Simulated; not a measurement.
**Single-point calculation, with input and output: C2H10Si2**

C2H10Si2, computed with RKS PBE0-D4/def2-TZVPP.

The geometry is a transition state. The reaction was set up to form C2–H4 and to break Si1–C2 and C3–H4 (atoms counted from 1 in the order of the input); sticks are drawn by distance alone. The geometry comes from this level: PBE0-D4/def2-TZVP.

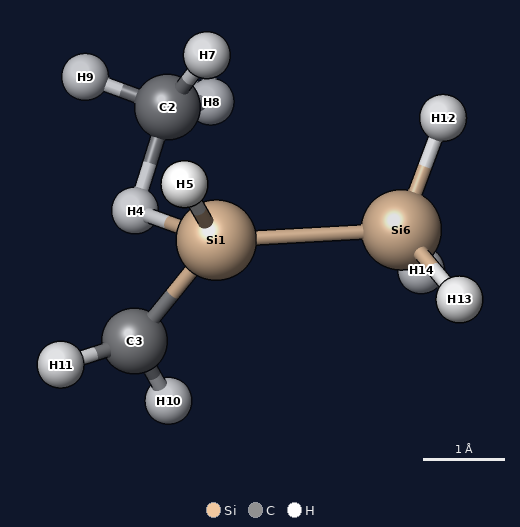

**Figure 1.** The input geometry (ball-and-stick view, seen at a tilt; atoms are numbered from 1 in the order of the input).

Input
```yaml
crystal:
  periodic: [false, false, false]
  atoms:
    - {symbol: Si, position_ang: [-0.481396, 0.591408, -0.280411]}
    - {symbol: C, position_ang: [1.543302, 0.405579, 0.551004]}
    - {symbol: C, position_ang: [-0.080340, 0.384668, -1.973618]}
    - {symbol: H, position_ang: [1.106232, 0.355620, -0.722012]}
    - {symbol: H, position_ang: [-0.717606, 1.950864, 0.281356]}
    - {symbol: Si, position_ang: [-1.452269, -1.123873, 0.990675]}
    - {symbol: H, position_ang: [1.105070, 0.822897, 1.465749]}
    - {symbol: H, position_ang: [1.879010, -0.613305, 0.745753]}
    - {symbol: H, position_ang: [2.390286, 1.048721, 0.294001]}
    - {symbol: H, position_ang: [-0.262184, -0.564312, -2.467143]}
    - {symbol: H, position_ang: [-0.020251, 1.246158, -2.630853]}
    - {symbol: H, position_ang: [-1.124912, -1.008163, 2.437599]}
    - {symbol: H, position_ang: [-2.928257, -1.063089, 0.818698]}
    - {symbol: H, position_ang: [-0.956683, -2.433172, 0.489101]}
basis:
  gaussian: {orbitals: def2-TZVPP}
hamiltonian: {xc: pbe0, dispersion: d4}
output: {orbitals: {seedname: orbitals}}
```

Hardware: 8 threads of Arm Neoverse V2, 23 GiB of memory available, shared host.

Run as:
```bash
dft run in.yaml --threads 8 --pin off --events-out ev --progress --plain --max-ram 19148MiB
```

What the program printed
```
Functional definition: PBE0
  name "PBE0"
  cite "Adamo & Barone, J. Chem. Phys. 110, 6158 (1999) doi:10.1063/1.478522"
  cite "Perdew, Burke & Ernzerhof, Phys. Rev. Lett. 77, 3865 (1996) doi:10.1103/PhysRevLett.77.3865"
  parent pbe
  parameter a = 0.25
  parameter kappa = 0.804
  parameter beta = 0.06672455060314922
  exchange = (1 - a)*pbe_x(kappa = kappa, mu = beta*pi^2/3) + a*exact_x
  correlation = pbe_c(beta = beta)
1532 factors; their error is unknown
mean field evaluation 1: about -17970.5034 eV, gradient 6.6e1 eV
mean field evaluation 2: about -17954.7526 eV, gradient 8.8e1 eV
mean field evaluation 4: about -17980.5105 eV, gradient 8.0e0 eV
mean field evaluation 8: about -17980.6930 eV, gradient 4.1e-1 eV
mean field evaluation 16: about -17980.6932 eV, gradient 2.9e-5 eV
mean field -17980.69323270 eV, -660.7782885502 hartree, gradient 2.9e-5 eV, S^2 0.000000; 0 other end points of the search recorded, 0 dependent functions left out
reference -17980.69327051 eV, -660.7782899395 hartree; 25, 25 occupied and 261, 261 virtual orbitals, 1532 factors
Total energy: -17980.95266171 eV, -660.7878223904 hartree
```

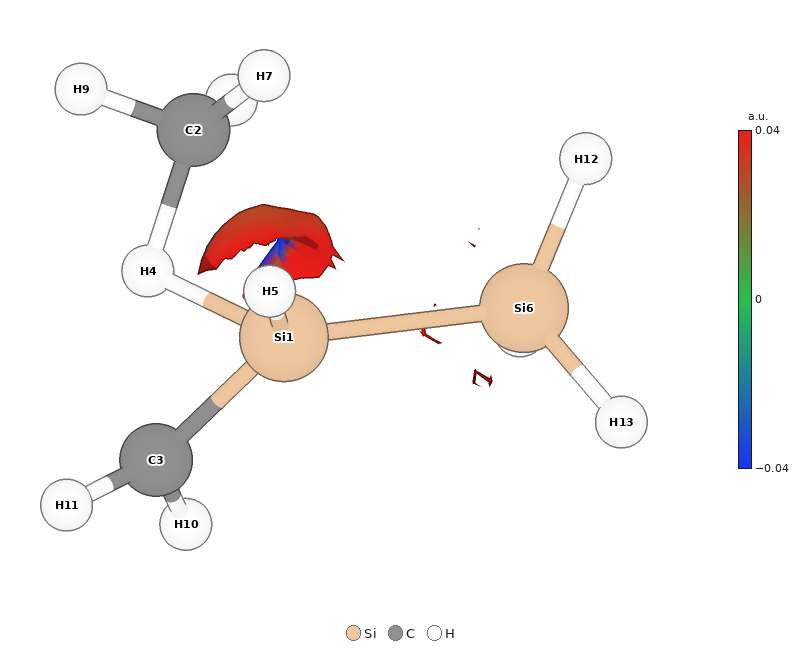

**Figure 2.** Non-covalent interaction (NCI) plot: the surface where the reduced density gradient is 0.4, for densities under 0.05 a.u., coloured by sign(λ₂)ρ; seen face on.

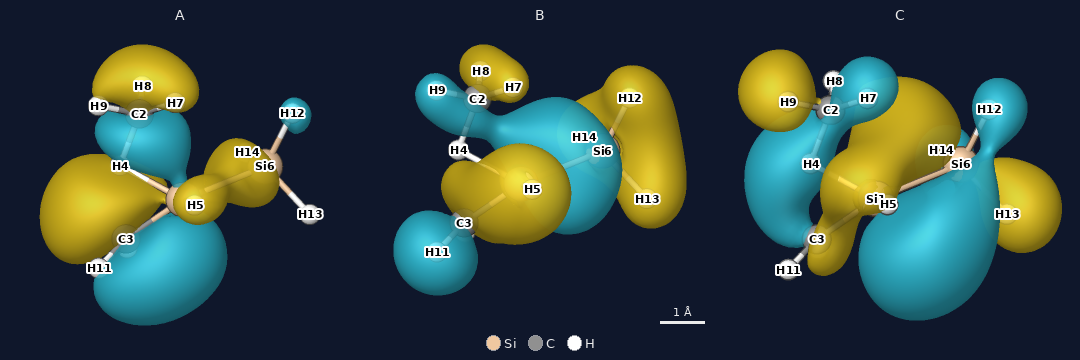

**Figure 3.** Three frontier orbitals at ±0.06 Å⁻³ᐟ² (yellow and cyan are the two phases). B is the HOMO−1 (−8.48 eV). It lies mainly on Si6 (30 %), Si1 (30 %) and C3 (10 %). A is the HOMO (−5.20 eV). By Hirshfeld shares it lies mainly on C3 (50 %), Si1 (15 %) and C2 (15 %). C is the LUMO (−0.70 eV). Its weight (Hirshfeld) is mainly on Si1 (40 %) and Si6 (20 %). The HOMO–LUMO gap is 4.50 eV between the orbital energies.

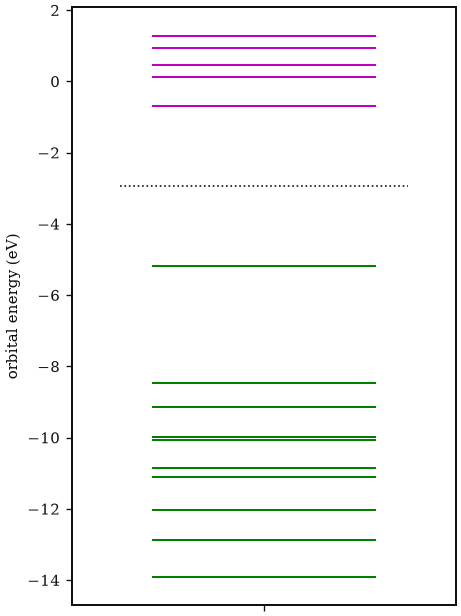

**Figure 4.** Orbital energies near the frontier; the dotted line parts filled from empty levels, and levels within 0.02 eV of each other stand side by side. Highest filled −5.20 eV, lowest empty −0.70 eV, 4.50 eV apart.

Summary

- outcome: converged
- total energy: −17980.9527 eV
- mean-field energy: −17980.6933 eV
- dispersion energy: −0.2594 eV
- SCF solution under orbital rotations: stable
- HOMO: −5.20 eV
- LUMO: −0.70 eV
- wall time: 1.7 s (CPU time 12 s)
- peak memory: 0.78 GiB
